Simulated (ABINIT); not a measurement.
## Quasiparticle gap of Diamond (Fd-3m, 2 atoms a cell) in ABINIT

Aim: the G0W0 gap of Diamond (Fd-3m, 2 atoms a cell) on LDA, step by step.

Calculated with ABINIT 10.8.3; LDA and many-body steps on it, plane waves.

**Experimental background.**

- Gap 5.47 eV: experimental band gap used as input; bulk crystal (quoted in “Enhanced Electron Emission Performance and Air‐Surface Stability in ScO‐Terminated Diamond for Thermionic Energy Converters”, 2024, pmc:11600692).

- Gap 5.5 eV: band gap, experimental literature value; bulk crystal (quoted in “Fermi level pinning by defects can explain the large reported carbon 1s binding energy variations in diamond”, 2019, arxiv:1902.02958).

### 1. The starting structure

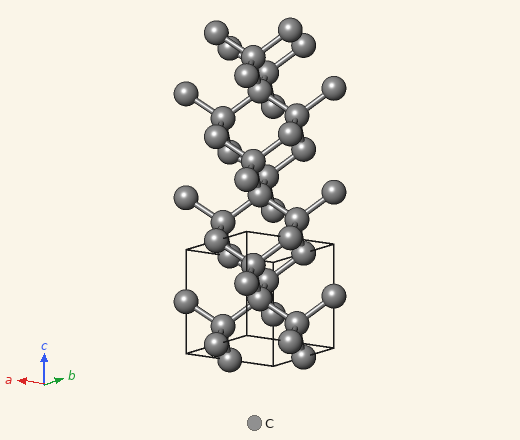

The starting structure, seen from a free direction (carbon grey). 1×1×3 cells are drawn. This picture shows the conventional cell, with its axes. Some periodic images of atoms are drawn too.

Coordinates:

```cif
data_structure
_symmetry_space_group_name_H-M 'P 1'
_symmetry_Int_Tables_number 1
_cell_length_a 2.5221
_cell_length_b 2.5221
_cell_length_c 2.5221
_cell_angle_alpha 60.000
_cell_angle_beta 60.000
_cell_angle_gamma 60.000
_cell_volume 11.34
loop_
_atom_site_label
_atom_site_type_symbol
_atom_site_fract_x
_atom_site_fract_y
_atom_site_fract_z
_atom_site_occupancy
C1 C 0.00000 0.00000 0.00000 1
C2 C 0.25000 0.25000 0.25000 1
```

The cell and positions come from the Crystallography Open Database and are kept as given unless a step says otherwise.

### 2. Ground state

This step: ABINIT 10.8.3; DFT, LDA, plane waves, norm-conserving pseudopotentials.

The ground-state density comes first.

Input file run.abi:

```
acell 3*1.0 Angstrom
rprim 
  -0.000000000000 1.783370000000 1.783370000000
  1.783370000000 -0.000000000000 1.783370000000
  1.783370000000 1.783370000000 0.000000000000
ntypat 1
znucl 6
natom 2
typat 1 1
xred 
  0.000000000000 0.000000000000 -0.000000000000
  0.250000000000 0.250000000000 0.250000000000
pp_dirpath "pseudos"
pseudos "C.upf"
ecut 37
ngkpt 10 10 10
nshiftk 1
shiftk 0 0 0
kptopt 1
chksymbreak 0
nband 9
occopt 1
tolvrs 1e-10
nstep 60
prtwf 0
optforces 0
optstress 0
indata_prefix "in"
outdata_prefix "out"
tmpdata_prefix "tmp"
```

Run with:

```console
OMP_NUM_THREADS=1 mpirun -n 8 abinit run.abi > log
```

Numbers of over 12 decimals in the logs are rounded to 6 here.

The program printed:

```text
.Version 10.8.3 of ABINIT. v10.8.2 released Aug 2026.

 Symmetries : space group Fd -3 m (#227); Bravais cF (face-center cubic)
================================================================================
 Values of the parameters that define the memory need of the present run
     intxc =       0    ionmov =       0      iscf =       7    lmnmax =       4
     lnmax =       4     mgfft =      30  mpssoang =       2    mqgrid =    3001
     natom =       2  nloc_mem =       1    nspden =       1   nspinor =       1
    nsppol =       1      nsym =      48    n1xccc =    2501    ntypat =       1
    occopt =       1   xclevel =       1
-    mband =           9        mffmem =           1         mkmem =           6
       mpw =         845          nfft =       27000          nkpt =          47
================================================================================
  Rough estimation (10% accuracy) of disk space for files :
================================================================================

--------------------------------------------------------------------------------
------------- Echo of variables that govern the present computation ------------
--------------------------------------------------------------------------------
 -outvars: echo values of preprocessed input variables --------
            acell      1.8897261259E+00  1.8897261259E+00  1.8897261259E+00 Bohr

      chksymbreak           0
             ecut      3.70000000E+01 Hartree
-          fftalg         312

              ixc       -1012
              kpt      0.00000000E+00  0.00000000E+00  0.00000000E+00
                       1.00000000E-01  0.00000000E+00  0.00000000E+00
                       2.00000000E-01  0.00000000E+00  0.00000000E+00
                       3.00000000E-01  0.00000000E+00  0.00000000E+00
                       4.00000000E-01  0.00000000E+00  0.00000000E+00
                       5.00000000E-01  0.00000000E+00  0.00000000E+00
                       1.00000000E-01  1.00000000E-01  0.00000000E+00
                       2.00000000E-01  1.00000000E-01  0.00000000E+00
                       3.00000000E-01  1.00000000E-01  0.00000000E+00
   [... 36 further rows ...]
                      -3.00000000E-01  4.00000000E-01  2.00000000E-01
                      -3.00000000E-01  5.00000000E-01  2.00000000E-01
         kptrlatt       10    0    0      0   10    0      0    0   10
          kptrlen      4.76601409E+01
P           mkmem           6
            natom           2
            nband           9
            ngfft          30      30      30
             nkpt          47
            nstep          60
             nsym          48
           ntypat           1
              occ      2.000000  2.000000  2.000000  2.000000  0.000000  0.000000
[...]
optforces           0
        optstress           0
            prtwf           0
            rprim     -0.0000000000E+00  1.7833700000E+00  1.7833700000E+00
[...]
spgroup         227

           tolvrs      1.00000000E-10

             xred      0.0000000000E+00  0.0000000000E+00  0.0000000000E+00
[...]
znucl        6.00000

================================================================================

 chkinp: Checking input parameters for consistency.

================================================================================
== DATASET  1 ==================================================================
-   mpi_nproc: 8, omp_nthreads: 1 (-1 if OMP is not activated)

--- !DatasetInfo
iteration_state: {dtset: 1, }
dimensions: {natom: 2, nkpt: 47, mband: 9, nsppol: 1, nspinor: 1, nspden: 1, mpw: 845, }
cutoff_energies: {ecut:  37.0, pawecutdg:  -1.0, }
electrons: {nelect:   8.00000000E+00, charge:   0.00000000E+00, occopt:   1.00000000E+00, tsmear:   1.00000000E-02, }

 Real(R)+Recip(G) space primitive vectors, cartesian coordinates (Bohr,Bohr^-1):
 R(1)=  0.0000000  3.3700809  3.3700809  G(1)= -0.1483644  0.1483644  0.1483644
 R(2)=  3.3700809  0.0000000  3.3700809  G(2)=  0.1483644 -0.1483644  0.1483644
 R(3)=  3.3700809  3.3700809  0.0000000  G(3)=  0.1483644  0.1483644 -0.1483644
 Unit cell volume ucvol=  7.6551017E+01 bohr^3
 Angles (23,13,12)=  6.00000000E+01  6.00000000E+01  6.00000000E+01 degrees

 getcut: wavevector=  0.0000  0.0000  0.0000  ngfft=  30  30  30
         ecut(hartree)=     37.000   => boxcut(ratio)=   2.30135

 getcut : COMMENT -
  Note that boxcut > 2.2 ; recall that boxcut=Gcut(box)/Gcut(sphere) = 2
  is sufficient for exact treatment of convolution.
  Such a large boxcut is a waste : you could raise ecut
  e.g. ecut=   48.989798 Hartrees makes boxcut=2

--- Pseudopotential description ------------------------------------------------
- C Generated using ONCVPSP code by D. R. Hamann
-  6.00000   4.00000  180309                  znucl, zion, pspdat
12 -1012 1 -1 1234                            pspcod,pspxc,lmax,lloc,mmax
     nproj     2     2
  pspatm : epsatm=    4.35103003
         --- l  ekb(1:nproj) -->
[...]
1   -4.185684   -0.892924
 pspatm: atomic psp has been read  and splines computed

   6.96164805E+01                                ecore*ucvol(ha*bohr**3)
--------------------------------------------------------------------------------

_setup2: Arith. and geom. avg. npw (full set) are     822.485     822.457

================================================================================

--- !BeginCycle
iteration_state: {dtset: 1, }
solver: {iscf: 7, nstep: 60, nline: 4, wfoptalg: 0, }
tolerances: {tolvrs: 1.00E-10, }

     iter   Etot(hartree)      deltaE(h)  residm     vres2
 ETOT  1  -12.045968769782    -1.205E+01 1.523E-01 7.209E+01
 ETOT  2  -12.063805947232    -1.784E-02 6.665E-03 2.061E-01
 ETOT  3  -12.063825716639    -1.977E-05 3.224E-03 6.572E-03
 ETOT  4  -12.063826148751    -4.321E-07 1.602E-03 5.775E-06
 ETOT  5  -12.063826149108    -3.574E-10 1.268E-03 5.807E-09
 ETOT  6  -12.063826149108     1.066E-13 1.212E-03 4.572E-11

 At SCF step    6       vres2   =  4.57E-11 < tolvrs=  1.00E-10 =>converged.

--- !ResultsGS
iteration_state: {dtset: 1, }
comment   : Summary of ground state results
lattice_vectors:
- [ -0.0000000,   3.3700809,   3.3700809, ]
- [  3.3700809,  -0.0000000,   3.3700809, ]
- [  3.3700809,   3.3700809,   0.0000000, ]
lattice_lengths: [   4.76601,    4.76601,    4.76601, ]
lattice_angles: [ 60.000,  60.000,  60.000, ] # degrees, (23, 13, 12)
lattice_volume:   7.6551017E+01
convergence: {deltae:  1.066E-13, res2:  4.572E-11, residm:  1.212E-03, diffor:  0.000E+00, }
etotal    :  -1.20638261E+01
entropy   :   0.00000000E+00
fermie    :   3.68790911E-01
cartesian_stress_tensor: null
pressure_GPa: null
xred      :
- [  0.0000E+00,   0.0000E+00,   0.0000E+00,  C]
- [  2.5000E-01,   2.5000E-01,   2.5000E-01,  C]
cartesian_forces: null
force_length_stats: {min: null, max: null, mean: null, }

 Integrated electronic density in atomic spheres:
 ------------------------------------------------
 Atom  Sphere_radius  Integrated_density
    1        2.00000          4.69161343
    2        2.00000          4.65376417
================================================================================

 ----iterations are completed or convergence reached----

 Mean square residual over all n,k,spin=   61.993E-07; max=  12.116E-04
 reduced coordinates (array xred) for    2 atoms
       0.000000000000      0.000000000000      0.000000000000
       0.250000000000      0.250000000000      0.250000000000
 rms dE/dt=  0.0000E+00; max dE/dt=  0.0000E+00; dE/dt below (all hartree)
    1       0.000000000000      0.000000000000      0.000000000000
    2       0.000000000000      0.000000000000      0.000000000000

 cartesian coordinates (angstrom) at end:
    1      0.000000     0.000000     0.000000
    2      0.891685     0.891685     0.891685
 length scales=  1.889726125908  1.889726125908  1.889726125908 bohr
              =  1.000000000000  1.000000000000  1.000000000000 angstroms
 prteigrs : about to open file out_EIG
 Fermi (or HOMO) energy (hartree) =   0.36879   Average Vxc (hartree)=  -0.50413
 Eigenvalues (hartree) for nkpt=  47  k points:
 kpt#   1, nband=  9, wtk=  0.00100, kpt=  0.0000  0.0000  0.0000 (reduced coord)
  -0.41574    0.36879    0.36879    0.36879    0.57315    0.57315    0.57315    0.86555
   1.06680
 prteigrs : prtvol=0 or 1, do not print more k-points.

--- !EnergyTerms
iteration_state     : {dtset: 1, }
comment             : Components of total free energy in Hartree
kinetic             :  8.52275355347911E+00
hartree             :  9.56771026470832E-01
xc                  : -4.33221440732825E+00
Ewald energy        : -1.27873442426994E+01
psp_core            :  9.09412870299240E-01
local_psp           : -4.68051972096022E+00
non_local_psp       : -6.52685228369415E-01
total_energy        : -1.20638261491081E+01
total_energy_eV     : -3.28273432947746E+02
band_energy         :  3.27132636195783E-01

== END DATASET(S) ==============================================================
================================================================================

 -outvars: echo values of variables after computation  --------
           etotal     -1.2063826149E+01
            nband           9
             nkpt          47
          spgroup         227
 [... the other variables as echoed above ...]

 Calculation completed.
```

It took 3.5 s on 8 MPI ranks of Arm Neoverse N1, shared host; peak memory 0.45 GiB; 27 s of CPU time.

Numbers from this step:

```
total energy               : -328.2734 eV
gap                        : 4.179 eV
k of the valence top       : 0, 0, 0
k of the conduction bottom : 0.4, 0.4, 0
least direct gap           : 5.561 eV
```

The gap is indirect, with the least direct gap 1.38 eV higher.

### 3. Bands along the symmetry lines

Levels along a band path, at the cheap level, show where the edges lie and whether the meshes to come will hold them.

Input file run.abi:

```
acell 3*1.0 Angstrom
rprim 
  -0.000000000000 1.783370000000 1.783370000000
  1.783370000000 -0.000000000000 1.783370000000
  1.783370000000 1.783370000000 0.000000000000
ntypat 1
znucl 6
natom 2
typat 1 1
xred 
  0.000000000000 0.000000000000 -0.000000000000
  0.250000000000 0.250000000000 0.250000000000
pp_dirpath "pseudos"
pseudos "C.upf"
ecut 37
iscf -2
irdden 1
kptopt 0
nkpt 50
kpt 
  0.00000000 0.00000000 0.00000000
  0.06250000 0.00000000 0.06250000
  0.12500000 0.00000000 0.12500000
  0.18750000 0.00000000 0.18750000
  0.25000000 0.00000000 0.25000000
  0.31250000 0.00000000 0.31250000
  0.37500000 0.00000000 0.37500000
  0.43750000 0.00000000 0.43750000
  0.50000000 0.00000000 0.50000000
  0.51562500 0.03125000 0.51562500
  0.53125000 0.06250000 0.53125000
  0.54687500 0.09375000 0.54687500
  0.56250000 0.12500000 0.56250000
  0.57812500 0.15625000 0.57812500
  0.59375000 0.18750000 0.59375000
  0.60937500 0.21875000 0.60937500
  0.62500000 0.25000000 0.62500000
  0.37500000 0.37500000 0.75000000
  0.32812500 0.32812500 0.65625000
  0.28125000 0.28125000 0.56250000
  0.23437500 0.23437500 0.46875000
  0.18750000 0.18750000 0.37500000
  0.14062500 0.14062500 0.28125000
  0.09375000 0.09375000 0.18750000
  0.04687500 0.04687500 0.09375000
  0.00000000 0.00000000 0.00000000
  0.06250000 0.06250000 0.06250000
  0.12500000 0.12500000 0.12500000
  0.18750000 0.18750000 0.18750000
  0.25000000 0.25000000 0.25000000
  0.31250000 0.31250000 0.31250000
  0.37500000 0.37500000 0.37500000
  0.43750000 0.43750000 0.43750000
  0.50000000 0.50000000 0.50000000
  0.50000000 0.46875000 0.53125000
  0.50000000 0.43750000 0.56250000
  0.50000000 0.40625000 0.59375000
  0.50000000 0.37500000 0.62500000
  0.50000000 0.34375000 0.65625000
  0.50000000 0.31250000 0.68750000
  0.50000000 0.28125000 0.71875000
  0.50000000 0.25000000 0.75000000
  0.50000000 0.21875000 0.71875000
  0.50000000 0.18750000 0.68750000
  0.50000000 0.15625000 0.65625000
  0.50000000 0.12500000 0.62500000
  0.50000000 0.09375000 0.59375000
  0.50000000 0.06250000 0.56250000
  0.50000000 0.03125000 0.53125000
  0.50000000 0.00000000 0.50000000
istwfk *1
nband 14
nbdbuf 5
tolwfr 1e-07
nstep 50
prtwf 0
prtvol 0
indata_prefix "in"
outdata_prefix "out"
tmpdata_prefix "tmp"
```

The program printed:

```text
.Version 10.8.3 of ABINIT. v10.8.2 released Aug 2026.

 Symmetries : space group Fd -3 m (#227); Bravais cF (face-center cubic)
[... echo of the input left out ...]
== DATASET  1 ==================================================================
-   mpi_nproc: 8, omp_nthreads: 1 (-1 if OMP is not activated)

--- !DatasetInfo
iteration_state: {dtset: 1, }
dimensions: {natom: 2, nkpt: 50, mband: 14, nsppol: 1, nspinor: 1, nspden: 1, mpw: 869, }
cutoff_energies: {ecut:  37.0, pawecutdg:  -1.0, }
electrons: {nelect:   8.00000000E+00, charge:   0.00000000E+00, occopt:   1.00000000E+00, tsmear:   1.00000000E-02, }

 Real(R)+Recip(G) space primitive vectors, cartesian coordinates (Bohr,Bohr^-1):
 R(1)=  0.0000000  3.3700809  3.3700809  G(1)= -0.1483644  0.1483644  0.1483644
 R(2)=  3.3700809  0.0000000  3.3700809  G(2)=  0.1483644 -0.1483644  0.1483644
 R(3)=  3.3700809  3.3700809  0.0000000  G(3)=  0.1483644  0.1483644 -0.1483644
 Unit cell volume ucvol=  7.6551017E+01 bohr^3
 Angles (23,13,12)=  6.00000000E+01  6.00000000E+01  6.00000000E+01 degrees

 getcut: wavevector=  0.0000  0.0000  0.0000  ngfft=  30  30  30
         ecut(hartree)=     37.000   => boxcut(ratio)=   2.30135

 getcut : COMMENT -
  Note that boxcut > 2.2 ; recall that boxcut=Gcut(box)/Gcut(sphere) = 2
  is sufficient for exact treatment of convolution.
  Such a large boxcut is a waste : you could raise ecut
  e.g. ecut=   48.989798 Hartrees makes boxcut=2

--- Pseudopotential description ------------------------------------------------
- C Generated using ONCVPSP code by D. R. Hamann
-  6.00000   4.00000  180309                  znucl, zion, pspdat
12 -1012 1 -1 1234                            pspcod,pspxc,lmax,lloc,mmax
     nproj     2     2
  pspatm : epsatm=    4.35103003
         --- l  ekb(1:nproj) -->
             0    6.431505    0.400560
             1   -4.185684   -0.892924
 pspatm: atomic psp has been read  and splines computed

--------------------------------------------------------------------------------

================================================================================
 prteigrs : about to open file out_EIG
 Non-SCF case, kpt    1 (  0.00000  0.00000  0.00000), residuals and eigenvalues=
  6.53E-09  7.86E-09  8.86E-08  9.17E-09  5.10E-08  1.93E-08  5.11E-08  3.53E-08
  5.09E-08  5.20E-08  8.67E-08  3.93E-08  4.19E-08  6.30E-08
 -4.1574E-01  3.6879E-01  3.6879E-01  3.6879E-01  5.7315E-01  5.7315E-01
  5.7315E-01  8.6555E-01  1.0668E+00  1.3603E+00  1.3603E+00  1.3748E+00
  1.3748E+00  1.3748E+00
 Non-SCF case, kpt    2 (  0.06250  0.00000  0.06250), residuals and eigenvalues=
  7.11E-09  3.37E-08  6.23E-08  6.67E-09  2.50E-08  2.17E-08  6.60E-08  1.04E-08
[...]
1.3872E+00  1.4832E+00
 Non-SCF case, kpt    3 (  0.12500  0.00000  0.12500), residuals and eigenvalues=
  9.04E-08  2.44E-08  5.42E-08  1.95E-08  6.75E-08  1.00E-08  3.98E-08  5.29E-08
[...]
1.4242E+00  1.5487E+00
[...]
Non-SCF case, kpt   49 (  0.50000  0.03125  0.53125), residuals and eigenvalues=
[...]
1.8015E+00  1.8015E+00
 Non-SCF case, kpt   50 (  0.50000  0.00000  0.50000), residuals and eigenvalues=
[...]
1.7906E+00  1.7906E+00

--- !ResultsGS
iteration_state: {dtset: 1, }
comment   : Summary of ground state results
lattice_vectors:
- [ -0.0000000,   3.3700809,   3.3700809, ]
- [  3.3700809,  -0.0000000,   3.3700809, ]
- [  3.3700809,   3.3700809,   0.0000000, ]
lattice_lengths: [   4.76601,    4.76601,    4.76601, ]
lattice_angles: [ 60.000,  60.000,  60.000, ] # degrees, (23, 13, 12)
lattice_volume:   7.6551017E+01
convergence: {deltae:  0.000E+00, res2:  0.000E+00, residm:  9.978E-08, diffor:  0.000E+00, }
etotal    :  -1.20638261E+01
entropy   :   0.00000000E+00
fermie    :   3.68790911E-01
cartesian_stress_tensor: null
pressure_GPa: null
xred      :
- [  0.0000E+00,   0.0000E+00,   0.0000E+00,  C]
- [  2.5000E-01,   2.5000E-01,   2.5000E-01,  C]
cartesian_forces: null
force_length_stats: {min: null, max: null, mean: null, }

 Integrated electronic density in atomic spheres:
 ------------------------------------------------
 Atom  Sphere_radius  Integrated_density
    1        2.00000          4.69161343
    2        2.00000          4.65376417
================================================================================

 ----iterations are completed or convergence reached----

 Mean square residual over all n,k,spin=   37.917E-09; max=  99.778E-09
 reduced coordinates (array xred) for    2 atoms
       0.000000000000      0.000000000000      0.000000000000
       0.250000000000      0.250000000000      0.250000000000

 cartesian coordinates (angstrom) at end:
    1      0.000000     0.000000     0.000000
    2      0.891685     0.891685     0.891685
 length scales=  1.889726125908  1.889726125908  1.889726125908 bohr
              =  1.000000000000  1.000000000000  1.000000000000 angstroms
 prteigrs : about to open file out_EIG
 Eigenvalues (hartree) for nkpt=  50  k points:
 kpt#   1, nband= 14, wtk=  1.00000, kpt=  0.0000  0.0000  0.0000 (reduced coord)
[...]
kpt#   2, nband= 14, wtk=  1.00000, kpt=  0.0625  0.0000  0.0625 (reduced coord)
[...]
kpt#   3, nband= 14, wtk=  1.00000, kpt=  0.1250  0.0000  0.1250 (reduced coord)
[...]
kpt#  49, nband= 14, wtk=  1.00000, kpt=  0.5000  0.0313  0.5313 (reduced coord)
  -0.09467   -0.09467    0.13364    0.13364    0.54914    0.54914    0.97696    0.97696
   1.20749    1.20749    1.55122    1.55122    1.80149    1.80149
 kpt#  50, nband= 14, wtk=  1.00000, kpt=  0.5000  0.0000  0.5000 (reduced coord)
  -0.09555   -0.09555    0.13663    0.13663    0.54369    0.54369    0.97942    0.97942
   1.21064    1.21064    1.55712    1.55712    1.79064    1.79064

== END DATASET(S) ==============================================================
================================================================================

 -outvars: echo values of variables after computation  --------
            nband          14
             nkpt          50
          spgroup         227
 [... the other variables as echoed above ...]

 Calculation completed.
```

It took 3 s on 8 MPI ranks; peak memory 0.08 GiB; 23 s of CPU time.

Numbers from this step:

- gap: 4.142 eV
- k of the valence top: 0, 0, 0
- k of the conduction bottom: 0.375, 0, 0.375
- least direct gap: 5.561 eV

The gap is 4.142 eV, −0.036 eV from the run before at this level.

Electronic bands along the path, in eV, zero at the top of the highest filled band; v1 is the highest filled band, c1 the lowest empty one:

```csv
point,v4,v3,v2,v1,c1,c2,c3,c4
Γ,-21.35,0.00,0.00,0.00,5.56,5.56,5.56,13.52
X,-12.64,-12.64,-6.32,-6.32,4.76,4.76,16.62,16.62
U,-12.79,-11.61,-9.38,-5.38,5.67,10.70,14.24,15.52
jump to K,-12.79,-11.61,-9.38,-5.38,5.67,10.70,14.24,15.52
Γ,-21.35,0.00,0.00,0.00,5.56,5.56,5.56,13.52
L,-15.51,-13.39,-2.81,-2.81,8.43,8.43,9.04,15.40
W,-11.80,-11.80,-8.38,-8.38,10.50,10.50,12.35,12.35
X,-12.64,-12.64,-6.32,-6.32,4.76,4.76,16.62,16.62
```

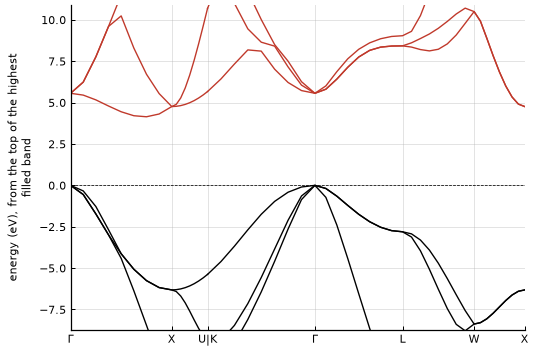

Electronic bands along the path; lines of filled and empty bands in two colours.

[end of part 1 of 3]

[Paths, hosts, dates, memory and timing lines, banners, echoed tables and standing remarks are left out of the program output.]

[Logs are printed without paths, hosts, clocks, repeated set-up lines and the standing remarks that a program may print on its own settings, such as how far it seeks lower states.]

[Runs of the session that timed out or met a known fault of the program may be left out.]

[Hosts, paths, dates, database ids (printed as entryN), source tags and the programs' standing remarks are cut or masked in the printed files.]

[G0W0 gaps are taken among the corrected bands and points alone; a level outside them can change the order at an edge.]

[Where the unnamed code stands beside ABINIT at settings called matched, ABINIT's density can come from a denser mesh and the files from another edition; pairs whose starting gaps differed by over 0.03 eV were left out, so agreement reads better than it is.]
